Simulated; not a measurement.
# CdSe: the dielectric function

CdSe in the cubic space group F4̄3m, a = 6.141 Å. The response was computed with PBE, from independent transitions between the bands, on a mesh of 6 × 6 × 6 k-points, with Gaussian lines of 0.17 eV full width.

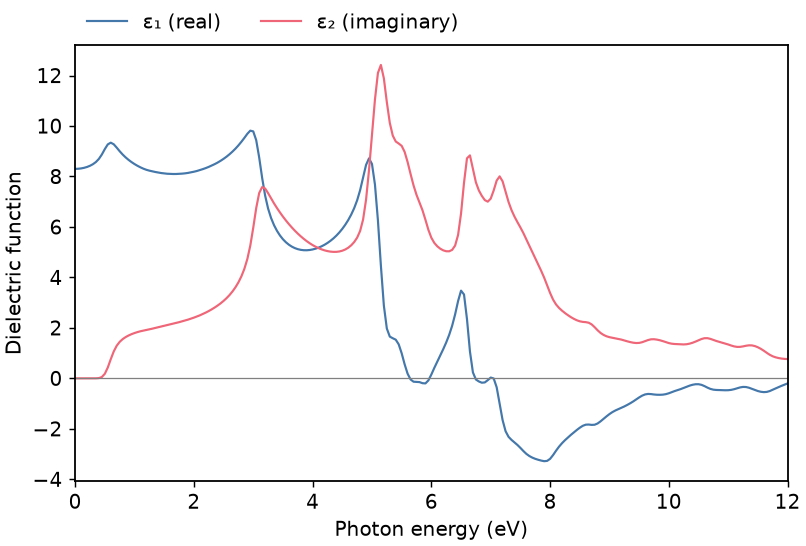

**What refractive index does the plot give for light well below the gap?** √8.30 = 2.88.

**At which photon energy is ε₂ largest?** At 5.2 eV.

Weak waves in the curves can still stem from the k-mesh. Excitons are missing, so measured absorption is stronger near its onset. Local fields are left out too. Since PBE tends to underestimate gaps, a measured spectrum probably starts at higher energy, and what the run absorbs below the true gap is an error of the functional.

Run time: 21 s on 4 threads of Intel Xeon at 2.50GHz (Skylake/Cascade Lake), shared host (SCF and optical response, PBE, CdSe, 2 atoms, k-mesh 7×7×7, cutoff 420 eV, dense mesh 6×6×6).
